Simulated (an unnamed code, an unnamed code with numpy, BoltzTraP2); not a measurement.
# BeSe: Seebeck coefficient, 300 K against p-type doping, fitted and tested on a withheld row

The database entry behind the starting cell differs from later determinations by our own check (about 1.3 % short), so it need not match the best structure at ambient conditions.

System: BeSe, 1 Be and 1 Se in the cell, space group F-43m. Cell as run: a = 3.593, b = 3.593, c = 3.593 Å, angles 60.0, 60.0, 60.0°, 2 atoms. From the study “Band extrema and thermoelectric coefficients of BeSe”.

Method: DFT LDA, scalar-relativistic, plane waves, PAW (unnamed code). Settings shared by all rows: cutoff 420 eV. The valence top is 3-fold degenerate, so holes have several branches whose masses depend on direction. Spin–orbit coupling, left out here, would split a branch off, which lowers the hole density of states and the p-type Seebeck coefficient. Semilocal functionals usually give gaps that are too small, and light masses that are too light along with them. Spin–orbit coupling is left out, which can shift and split bands of the heavier elements.

Boltzmann transport in rigid bands with a constant relaxation time, without phonon drag. Mean of the diagonal.

Computed values, one withheld:

```csv
p-type doping (cm⁻³),"Seebeck coefficient, 300 K (μV/K)"
1.000e17,773.9
1.000e18,?
3.000e18,481.1
1.000e19,378.1
3.000e19,285.2
1.000e20,186.6
3.000e20,105.8
1.000e21,51.1
```

**Question.** What Seebeck coefficient, 300 K should the row at p-type doping = 1.000e18 cm⁻³ hold? Fit a suitable law to the other rows.

**Law.** For a non-degenerate semiconductor the Seebeck coefficient moves by (k/e) ln 10 = 198 μV/K for each decade of carriers, a straight line in log10 n. Only rows with |S| over 200 μV/K (a picked bound, near the onset of degeneracy) and past any maximum of |S| are used. In symbols, S = c0 + c1 log10 n, with Seebeck coefficient, 300 K in μV/K.

**Fit.** Least squares on 4 rows: the means are 18.4885 for log10 n and 479.575 for the value; the sums about the means are Sxx = 3.45453 and Sxy = -682.164. So c1 = Sxy/Sxx = -197.47 and c0 = 479.575 − c1 × 18.4885 = 4130.49.

```csv
p-type doping (cm⁻³),log10 n,computed,fit,computed − fit
1.000e17,17,773.9,773.50,0.40
3.000e18,18.477,481.1,481.84,-0.74
1.000e19,19,378.1,378.56,-0.46
3.000e19,19.477,285.2,284.37,0.83
```

The slope is -197 μV/K a decade, 100 % of the non-degenerate 198.

**Prediction.** At p-type doping = 1.000e18 cm⁻³, log10 n = 18, so the law predicts 576.03 μV/K. The computed value is 575.5 μV/K, 0.53 below the prediction (0.1 % of it). The row lies between fitted rows, so this is an interpolation. The miss is about equal to the rms residual of the fit, 0.63.

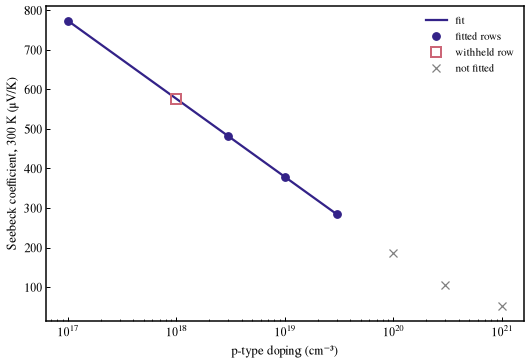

The rows, the fitted law and the withheld row.

Wall times in the study that this comes from, which may hold more runs than are used here (unnamed code, LDA, BeSe, 2 atoms, cutoff 420 eV), all on 2 threads of Arm Neoverse V2, shared host:

| run | k-mesh | dense mesh | runs | wall time |
| --- | --- | --- | --- | --- |
| SCF | 6×6×6 | – | 1 | 0.5 s |
| cell relaxation | 10×10×10 | – | 2 | 2.5 to 4.1 s each |
| SCF, dense-mesh levels and bands, from a saved state | 10×10×10 | 22×22×22 | 1 | 6.5 s |
| SCF and states at listed k-points, from a saved state | 10×10×10 | – | 1 | 2.8 s |

[Launcher and loader lines and one remark on files are left out of these logs.]

[Logs are printed without paths, hosts, clocks, repeated set-up lines and the standing remarks that a program may print on its own settings, such as how far it seeks lower states.]

[Hosts, paths, dates, database ids (printed as entryN), source tags and the programs' standing remarks are cut or masked in the printed files.]
